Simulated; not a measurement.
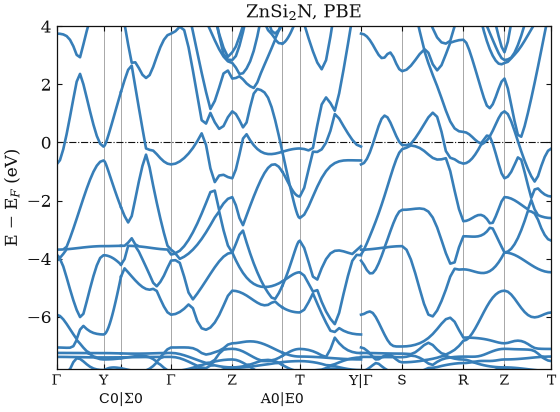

Band structure. Energies are counted from the Fermi level.

Input of the run:

```
crystal:
  lattice:
    - [2.4754969559, -3.5645679592, 0.0]
    - [2.4754969559, 3.5645679592, 0.0]
    - [0.0, 0.0, 2.732402309]
  atoms:
    - { symbol: Zn, position: [0.0, 0.0, 0.0] }
    - { symbol: Si, position: [0.6989580598, 0.3010419402, 0.5] }
    - { symbol: Si, position: [0.3010419402, 0.6989580598, 0.5] }
    - { symbol: "N", position: [0.5, 0.5, 0.0] }
basis:
  ecutwfc: 420
kpoints:
  mp_grid: { grid: [12, 12, 16] }
  band_path:
    path:
      - [[0.0, 0.0, 0.0], [-0.5, 0.5, 0.0], [-0.37057326, 0.62942674, 0.0]]
      - [[0.37057326, 0.37057326, 0.0], [0.0, 0.0, 0.0], [0.0, 0.0, 0.5], [0.37057326, 0.37057326, 0.5]]
      - [[-0.37057326, 0.62942674, 0.5], [-0.5, 0.5, 0.5], [-0.5, 0.5, 0.0]]
      - [[0.0, 0.0, 0.0], [0.0, 0.5, 0.0], [0.0, 0.5, 0.5], [0.0, 0.0, 0.5], [-0.5, 0.5, 0.5]]
    npoints: 14
hamiltonian:
  xc: pbe
scf:
  occupations: { method: gaussian, width: 0.1 }
  n_extra_bands: 10
output:
  forces: true
  stress: true
  eigenvalues: true
  populations: true
  dos: { projected: true, de: 0.02, nscf_kmesh: { grid: [15, 15, 20] } }
  bader: true
  write_density: true
  write_potential: true
  elf: true
  volumetric_format: npy
```

Launched with:
```bash
dft run input.yaml --threads 1 --pin off --max-ram 2560MiB --backend cpu --events-out ev --progress --plain --runs-dir out
```

Question: Metal, semiconductor or insulator?

Answer: A metal: 2 bands cross the Fermi level along this path.

Question: On which lines of the path do bands cross the Fermi level?

Answer: Bands cross the Fermi level on Γ–Y, Y–C0, Σ0–Γ, Γ–Z, Z–A0, T–Y, Γ–S, S–R, R–Z and Z–T, and not on E0–T.

Question: Which levels at Γ lie nearest to the Fermi level?

Answer: At Γ the nearest levels lie 0.76 eV below and 3.75 eV above the Fermi level.

The structure is an invented one, so it need not be a known or stable phase. The electron count is odd and the run has no spin polarisation, so a magnetic state may lie lower.

Time and hardware: the PBE single point behind this (4 atoms in its input) took 91 s on one thread of Intel Xeon at 2.7 GHz, with a peak memory of 0.76 GiB. The host was shared, so the time is rough. The program was a development build.
